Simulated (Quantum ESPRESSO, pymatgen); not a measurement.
**How much do settings move the PBE cell of Al2O3 (corundum)?**

The experiment: a structure determination of Al2O3 (corundum) (doi:10.1107/S1600576714003379, 2014; from the Crystallography Open Database) gives coordinates of symmetry R-3c and, in the standard setting, a = 4.7582 Å, c = 12.9897 Å, at 298 K. The entry comes from a compilation or from a paper whose title names another subject. Of 10 other database entries left by a screen for date, conditions and known doubts (one for each paper, copies merged, outliers from papers on other subjects dropped), 10 agree within 0.3 % on the edges; their volumes differ by -0.2 to +0.5 %. An edge of 4.76026 Å at 300 K is reported in pmc:8703277. The database also has entries of this formula in Pna2_1 and C2/m, which weren't examined. The calculations give a static lattice, without the thermal and zero-point expansion that the measured cell holds, so a cell somewhat smaller than measured can be the better one. Before PBE is judged against this, how far do numerical settings move its result?

Calculated with Quantum ESPRESSO 7.5; plane-wave DFT, scalar-relativistic, without spin-orbit coupling; levels PBE, program as each step says.

## 1. Starting point

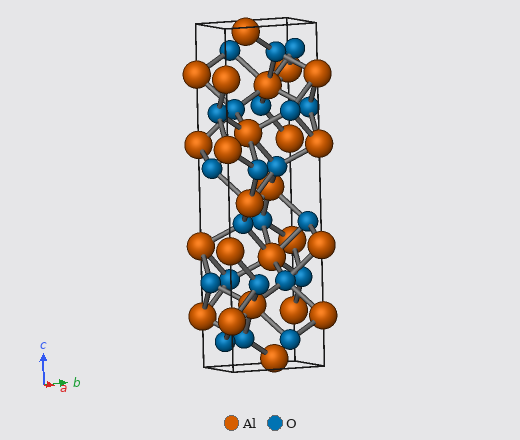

The cell as given, slightly off an axis (aluminium orange, oxygen blue). This picture shows the conventional cell, with its axes. Some periodic images of atoms are drawn too.

## 2. PBE, the base run (Quantum ESPRESSO, GBRV 1.5 ultrasoft)

The work starts with PBE at the base settings of this series. The cutoff is 544 eV.

Input file pw.in:

```
&control
  calculation = 'vc-relax'
  pseudo_dir = './'
  outdir = './tmp'
  disk_io = 'none'
  tstress = .true.
  tprnfor = .true.
  forc_conv_thr = 3.89e-04
  etot_conv_thr = 1.0e-4
  nstep = 60
/
&system
  ibrav = 0
  nat = 10
  ntyp = 2
  ecutwfc = 40
  ecutrho = 240
  occupations = 'smearing'
  smearing = 'fd'
  degauss = 0.00367
/
&electrons
  conv_thr = 5.0e-08
  mixing_beta = 0.4
  electron_maxstep = 120
/
&ions
/
&cell
  press_conv_thr = 0.15
/
ATOMIC_SPECIES
  Al 26.982 al_pbe_v1.uspp.F.UPF
  O 15.999 o_pbe_v1.2.uspp.F.UPF
CELL_PARAMETERS angstrom
  2.37907600 1.37356017 4.32990000
  -2.37907600 1.37356017 4.32990000
  0.00000000 -2.74712034 4.32990000
ATOMIC_POSITIONS crystal
  Al 0.35229000 0.35229000 0.35229000
  Al 0.14771000 0.14771000 0.14771000
  Al 0.64771000 0.64771000 0.64771000
  Al 0.85229000 0.85229000 0.85229000
  O 0.55621000 0.94379000 0.25000000
  O 0.25000000 0.55621000 0.94379000
  O 0.94379000 0.25000000 0.55621000
  O 0.44379000 0.05621000 0.75000000
  O 0.75000000 0.44379000 0.05621000
  O 0.05621000 0.75000000 0.44379000
K_POINTS automatic
  7 7 7 0 0 0
```

The run is started by

```console
> OMP_NUM_THREADS=1 mpirun -n 8 pw.x -nk 8 -in pw.in > pw.x.log
```

What it wrote:

```text
Program PWSCF v.7.5 starts

     This program is part of the open-source Quantum ESPRESSO suite
     for quantum simulation of materials; please cite
         "P. Giannozzi et al., J. Phys.:Condens. Matter 21 395502 (2009);
         "P. Giannozzi et al., J. Phys.:Condens. Matter 29 465901 (2017);
         "P. Giannozzi et al., J. Chem. Phys. 152 154105 (2020);
          URL
     in publications or presentations arising from this work. More details at

     Parallel version (MPI & OpenMP), running on       8 processor cores
     Number of MPI processes:                 8
     Threads/MPI process:                     1

     MPI processes distributed on     1 nodes
     19858 MiB available memory on the printing compute node when the environment starts

     Current dimensions of program PWSCF are:
     Max number of different atomic species (ntypx) = 10
     Max number of k-points (npk) =  40000
     Max angular momentum in pseudopotentials (lmaxx) =  4
     Message from routine setup:
     using ibrav=0 with symmetry is DISCOURAGED, use correct ibrav instead

     K-points division:     npool     =       8
     Subspace diagonalization in iterative solution of the eigenvalue problem:
     a serial algorithm will be used

     G-vector sticks info
     --------------------
     sticks:   dense  smooth     PW     G-vecs:    dense   smooth      PW
     Sum        1477     985    297                35999    19545    3307

     Using Slab Decomposition

     bravais-lattice index     =            0
     lattice parameter (alat)  =       9.6902  a.u.
     unit-cell volume          =     572.9038 (a.u.)^3
     number of atoms/cell      =           10
     number of atomic types    =            2
     number of electrons       =        48.00
     number of Kohn-Sham states=           29
     kinetic-energy cutoff     =      40.0000  Ry
     charge density cutoff     =     240.0000  Ry
     scf convergence threshold =      5.0E-08
     mixing beta               =       0.4000
     number of iterations used =            8  plain     mixing
     energy convergence thresh.=      1.0E-04
     force convergence thresh. =      3.9E-04
     press convergence thresh. =      1.5E-01
     Exchange-correlation= SLA  PW   PBE  PBE
                           (   1   4   3   4   0   0   0)
     nstep                     =           60

     celldm(1)=   9.690206  celldm(2)=   0.000000  celldm(3)=   0.000000
     celldm(4)=   0.000000  celldm(5)=   0.000000  celldm(6)=   0.000000

     crystal axes: (cart. coord. in units of alat)
               a(1) = (   0.463953   0.267864   0.844391 )
               a(2) = (  -0.463953   0.267864   0.844391 )
               a(3) = (   0.000000  -0.535727   0.844391 )

     reciprocal axes: (cart. coord. in units 2 pi/alat)
               b(1) = (  1.077695  0.622207  0.394762 )
               b(2) = ( -1.077695  0.622207  0.394762 )
               b(3) = (  0.000000 -1.244415  0.394762 )

     PseudoPot. # 1 for Al read from file:
     ./al_pbe_v1.uspp.F.UPF
     Pseudo is Ultrasoft + core correction, Zval =  3.0
     Generated by new atomic code, or converted to UPF format
     Using radial grid of  893 points,  3 beta functions with:
                l(1) =   0
                l(2) =   1
                l(3) =   2
     Q(r) pseudized with  8 coefficients,  rinner =    0.900   0.900   0.900
                                                       0.900   0.900

     PseudoPot. # 2 for O  read from file:
     ./o_pbe_v1.2.uspp.F.UPF
     Pseudo is Ultrasoft + core correction, Zval =  6.0
     Generated by new atomic code, or converted to UPF format
     Using radial grid of  737 points,  5 beta functions with:
                l(1) =   0
                l(2) =   0
                l(3) =   1
                l(4) =   1
                l(5) =   2
     Q(r) pseudized with  8 coefficients,  rinner =    0.900   0.900   0.900
                                                       0.900   0.900

     atomic species   valence    mass     pseudopotential
     Al                3.00    26.98200     Al( 1.00)
     O                 6.00    15.99900     O ( 1.00)

     12 Sym. Ops., with inversion, found ( 6 have fractional translation)

   Cartesian axes

     site n.     atom                  positions (alat units)
         1        Al     tau(   1) = (  -0.0000000   0.0000000   0.8924118  )
         2        Al     tau(   2) = (  -0.0000000   0.0000000   0.3741751  )
         3        Al     tau(   3) = (   0.0000000   0.0000000   1.6407620  )
         4        Al     tau(   4) = (  -0.0000000  -0.0000000   2.1589986  )
         5        O      tau(   5) = (  -0.1798190   0.2678635   1.4776847  )
         6        O      tau(   6) = (  -0.1420671  -0.2896596   1.4776847  )
         7        O      tau(   7) = (   0.3218861   0.0217961   1.4776847  )
         8        O      tau(   8) = (   0.1798190  -0.2678635   1.0554891  )
         9        O      tau(   9) = (   0.1420671   0.2896596   1.0554891  )
        10        O      tau(  10) = (  -0.3218861  -0.0217961   1.0554891  )

     number of k points=    44  Fermi-Dirac smearing, width (Ry)=  0.0037
     [... k-point list left out ...]

     Dense  grid:    35999 G-vectors     FFT dimensions: (  48,  48,  48)

[...]
b(1) = (  1.064694  0.614701  0.390216 )
               b(2) = ( -1.064694  0.614701  0.390216 )
               b(3) = (  0.000000 -1.229402  0.390216 )

     PseudoPot. # 1 for Al read from file:
     ./al_pbe_v1.uspp.F.UPF
     Pseudo is Ultrasoft + core correction, Zval =  3.0
     Generated by new atomic code, or converted to UPF format
     Using radial grid of  893 points,  3 beta functions with:
                l(1) =   0
                l(2) =   1
                l(3) =   2
     Q(r) pseudized with  8 coefficients,  rinner =    0.900   0.900   0.900
                                                       0.900   0.900

     PseudoPot. # 2 for O  read from file:
     ./o_pbe_v1.2.uspp.F.UPF
     Pseudo is Ultrasoft + core correction, Zval =  6.0
     Generated by new atomic code, or converted to UPF format
     Using radial grid of  737 points,  5 beta functions with:
                l(1) =   0
                l(2) =   0
                l(3) =   1
                l(4) =   1
                l(5) =   2
     Q(r) pseudized with  8 coefficients,  rinner =    0.900   0.900   0.900
                                                       0.900   0.900

     atomic species   valence    mass     pseudopotential
     Al                3.00    26.98200     Al( 1.00)
     O                 6.00    15.99900     O ( 1.00)

     12 Sym. Ops., with inversion, found ( 6 have fractional translation)

   Cartesian axes

     site n.     atom                  positions (alat units)
         1        Al     tau(   1) = (  -0.0000000   0.0000000   0.9026258  )
         2        Al     tau(   2) = (  -0.0000000   0.0000000   0.3787145  )
         3        Al     tau(   3) = (   0.0000000   0.0000000   1.6600547  )
         4        Al     tau(   4) = (   0.0000000  -0.0000000   2.1839660  )
         5        O      tau(   5) = (  -0.1820616   0.2711344   1.4948970  )
         6        O      tau(   6) = (  -0.1437785  -0.2932372   1.4948970  )
         7        O      tau(   7) = (   0.3258401   0.0221027   1.4948970  )
         8        O      tau(   8) = (   0.1820616  -0.2711344   1.0677835  )
         9        O      tau(   9) = (   0.1437785   0.2932372   1.0677835  )
        10        O      tau(  10) = (  -0.3258401  -0.0221027   1.0677835  )

     number of k points=    44  Fermi-Dirac smearing, width (Ry)=  0.0037
     [... k-point list left out ...]

     Dense  grid:    37199 G-vectors     FFT dimensions: (  50,  50,  50)

     Smooth grid:    20313 G-vectors     FFT dimensions: (  40,  40,  40)

     Estimated max dynamical RAM per process >      50.38 MB

     Estimated total dynamical RAM >     339.49 MB

     Initial potential from superposition of free atoms

     starting charge      47.9901, renormalised to      48.0000
     Starting wfcs are   40 randomized atomic wfcs

[...]
per-process dynamical memory:    42.9 Mb

     Self-consistent Calculation

[...]
total energy              =    -221.93656670 Ry
[...]
iteration #  7     ecut=    40.00 Ry     beta= 0.40
     Davidson diagonalization with overlap
     ethr =  9.10E-08,  avg # of iterations =  3.0

     total cpu time spent up to now is      181.6 secs

     total energy              =    -221.93660369 Ry
     estimated scf accuracy    <       0.00002066 Ry

     iteration #  8     ecut=    40.00 Ry     beta= 0.40
     Davidson diagonalization with overlap
     ethr =  4.30E-08,  avg # of iterations =  2.0

     total cpu time spent up to now is      185.3 secs

     total energy              =    -221.93660735 Ry
     estimated scf accuracy    <       0.00000002 Ry

     iteration #  9     ecut=    40.00 Ry     beta= 0.40
     Davidson diagonalization with overlap
     ethr =  4.66E-11,  avg # of iterations =  4.1

     total cpu time spent up to now is      190.6 secs

     total energy              =    -221.93660738 Ry
     estimated scf accuracy    <       0.00000031 Ry

     iteration # 10     ecut=    40.00 Ry     beta= 0.40
     Davidson diagonalization with overlap
     ethr =  4.66E-11,  avg # of iterations =  3.0

     total cpu time spent up to now is      195.6 secs

     total energy              =    -221.93660744 Ry
     estimated scf accuracy    <          2.0E-09 Ry

     iteration # 11     ecut=    40.00 Ry     beta= 0.40
     Davidson diagonalization with overlap
     ethr =  4.09E-12,  avg # of iterations =  2.0

     total cpu time spent up to now is      199.5 secs

     End of self-consistent calculation
     [... eigenvalues left out ...]
     the Fermi energy is    11.7348 ev

!    total energy              =    -221.93660745 Ry
     estimated scf accuracy    <          4.4E-11 Ry
     smearing contrib. (-TS)   =      -0.00000000 Ry
     internal energy E=F+TS    =    -221.93660745 Ry

     The total energy is F=E-TS. E is the sum of the following terms:
     one-electron contribution =     -40.47054462 Ry
     hartree contribution      =      55.07152766 Ry
     xc contribution           =     -62.34760704 Ry
     ewald contribution        =    -174.18998345 Ry

     convergence has been achieved in  11 iterations

     Forces acting on atoms (cartesian axes, Ry/au):

[...]
atom    6 type  2   force =     0.00001793   -0.00003105    0.00000000
     atom    7 type  2   force =     0.00001793    0.00003105   -0.00000000
     atom    8 type  2   force =     0.00003586   -0.00000000   -0.00000000
     atom    9 type  2   force =    -0.00001793    0.00003105    0.00000000
     atom   10 type  2   force =    -0.00001793   -0.00003105   -0.00000000

     Total force =     0.000179     Total SCF correction =     0.000004

     Computing stress (Cartesian axis) and pressure

          total   stress  (Ry/bohr**3)                   (kbar)     P=        0.94
   0.00000621   0.00000000   0.00000000            0.91        0.00        0.00
   0.00000000   0.00000621   0.00000000            0.00        0.91        0.00
  -0.00000000  -0.00000000   0.00000672           -0.00       -0.00        0.99

     Message from routine punch:
     Nothing written, as per user request (disk_io='none')

     [... timings left out ...]
=------------------------------------------------------------------------------=
   JOB DONE.
=------------------------------------------------------------------------------=
```

Elapsed: 3.4 min, on 8 MPI ranks of Arm Neoverse N1, shared host; peak memory 0.67 GiB; 20 min of CPU time.

The steps of the relaxation:

| step | energy less that of the first step (eV) | largest force (eV/Å) | volume (Å³) |
| --- | --- | --- | --- |
| 1 | 0.0000 | 0.0423 | 84.90 |
| 2 | -0.0787 | 0.0302 | 88.86 |
| 3 | -0.0849 | 0.0088 | 88.04 |
| 4 | -0.0850 | 0.0038 | 88.00 |
| 5 | -0.0850 | 0.0019 | 87.99 |
| 6 | -0.0869 | 0.0020 | 87.99 |

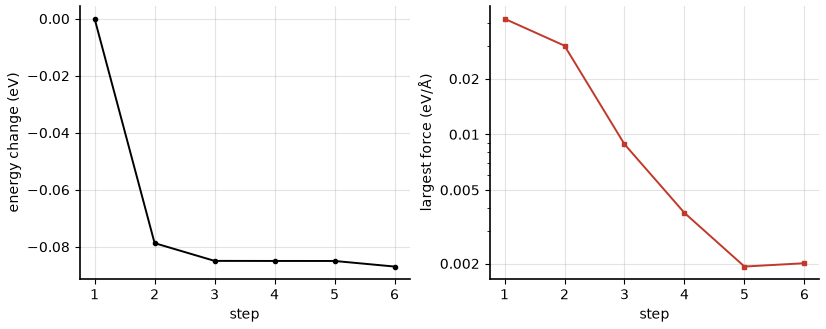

Energy and largest force along the relaxation.

| conventional cell, symmetrised | before | after | change |
| --- | --- | --- | --- |
| a (Å) | 4.758 | 4.816 | +1.2 % |
| b (Å) | 4.758 | 4.816 | +1.2 % |
| c (Å) | 12.990 | 13.141 | +1.2 % |
| volume (Å³/atom) | 8.49 | 8.80 | +3.7 % |

The relaxed structure:

```cif
data_structure
_symmetry_space_group_name_H-M 'P 1'
_symmetry_Int_Tables_number 1
_cell_length_a 5.1884
_cell_length_b 5.1884
_cell_length_c 5.1884
_cell_angle_alpha 55.309
_cell_angle_beta 55.309
_cell_angle_gamma 55.309
_cell_volume 87.99
loop_
_atom_site_label
_atom_site_type_symbol
_atom_site_fract_x
_atom_site_fract_y
_atom_site_fract_z
_atom_site_occupancy
Al1 Al 0.35222 0.35222 0.35222 1
Al2 Al 0.14778 0.14778 0.14778 1
Al3 Al 0.64778 0.64778 0.64778 1
Al4 Al 0.85222 0.85222 0.85222 1
O5 O 0.55616 0.94384 0.25000 1
O6 O 0.25000 0.55616 0.94384 1
O7 O 0.94384 0.25000 0.55616 1
O8 O 0.44384 0.05616 0.75000 1
O9 O 0.75000 0.44384 0.05616 1
O10 O 0.05616 0.75000 0.44384 1
```

Quantum ESPRESSO ends a cell relaxation with one calculation on a basis chosen anew, whose energy isn't comparable with those of the walk. The program keeps the symmetry of the start, so no distortion to lower symmetry was tested.

Conventional cell: a = 4.8163 Å (+1.22 %), c = 13.1410 Å (+1.16 %); volume 8.799 Å³ an atom.

PBE: volume error +3.6 %.

## 3. PBE, k-mesh 4×4×4

This run takes the base input with another k-mesh, to see whether the cell has converged in Brillouin-zone sampling.

pw.in, as its differences from that of step 2:

```diff
@@ -50,2 +50,2 @@
 K_POINTS automatic
-  7 7 7 0 0 0
+  4 4 4 0 0 0
```

What it wrote:

```text
[banner, memory and clock lines left out]
Program PWSCF v.7.5 starts

          URL

     Message from routine setup:
     using ibrav=0 with symmetry is DISCOURAGED, use correct ibrav instead

     G-vector sticks info

     bravais-lattice index     =            0
     lattice parameter (alat)  =       9.6902  a.u.
     unit-cell volume          =     572.9038 (a.u.)^3
     number of atoms/cell      =           10
[...]
Total force =     0.000178     Total SCF correction =     0.000004

     Computing stress (Cartesian axis) and pressure

          total   stress  (Ry/bohr**3)                   (kbar)     P=        1.00
[...]
-0.00000000   0.00000651   0.00000000           -0.00        0.96        0.00
  -0.00000000   0.00000000   0.00000740           -0.00        0.00        1.09

     Message from routine punch:
     Nothing written, as per user request (disk_io='none')

     [... timings left out ...]
[key lines of the parts left out:]
!    total energy              =    -221.93659562 Ry
the Fermi energy is    11.7232 ev
convergence has been achieved in  11 iterations
```

The job ended after 45 s (8 MPI ranks; peak memory 0.66 GiB; 5.5 min of CPU time).

Conventional cell: a = 4.8162 Å (+1.22 %), c = 13.1407 Å (+1.16 %); volume 8.799 Å³ an atom.

PBE, k-mesh 4×4×4: volume error +3.6 %, against +3.6 % for PBE; the edges move by 0.00 % at most.

## 4. PBE, cutoff 735 eV

This run takes the base input with another plane-wave cutoff, for wavefunctions and density alike. Stress converges more slowly with the basis than energy does, so cells feel a low cutoff first.

pw.in, as its differences from that of step 3:

```diff
@@ -15,4 +15,4 @@
   ntyp = 2
-  ecutwfc = 40
-  ecutrho = 240
+  ecutwfc = 54
+  ecutrho = 324
   occupations = 'smearing'
@@ -50,2 +50,2 @@
 K_POINTS automatic
-  4 4 4 0 0 0
+  7 7 7 0 0 0
```

What it wrote:

```text
[banner, memory and clock lines left out]
Program PWSCF v.7.5 starts

          URL

     Message from routine setup:
     using ibrav=0 with symmetry is DISCOURAGED, use correct ibrav instead

     G-vector sticks info

     bravais-lattice index     =            0
     lattice parameter (alat)  =       9.6902  a.u.
     unit-cell volume          =     572.9038 (a.u.)^3
     number of atoms/cell      =           10
[...]
Total force =     0.000184     Total SCF correction =     0.000003

     Computing stress (Cartesian axis) and pressure

          total   stress  (Ry/bohr**3)                   (kbar)     P=        0.29
[...]
0.00000000   0.00000188   0.00000000            0.00        0.28        0.00
  -0.00000000   0.00000000   0.00000207           -0.00        0.00        0.30

     Message from routine punch:
     Nothing written, as per user request (disk_io='none')

     [... timings left out ...]
[key lines of the parts left out:]
!    total energy              =    -221.93981949 Ry
the Fermi energy is    11.7485 ev
convergence has been achieved in  11 iterations
```

Elapsed: 3 min, on 8 MPI ranks; peak memory 0.93 GiB; 23 min of CPU time.

Conventional cell: a = 4.8151 Å (+1.20 %), c = 13.1373 Å (+1.14 %); volume 8.793 Å³ an atom.

PBE, cutoff 735 eV: volume error +3.6 %, against +3.6 % for PBE; the edges move by 0.03 % at most.

[end of part 1 of 2]

[Logs are printed without paths, hosts, clocks, repeated set-up lines and the standing remarks that a program may print on its own settings, such as how far it seeks lower states.]

[Hosts, paths, dates, database ids (printed as entryN), source tags and the programs' standing remarks are cut or masked in the printed files.]

[Quantum ESPRESSO's closing line is left out.]
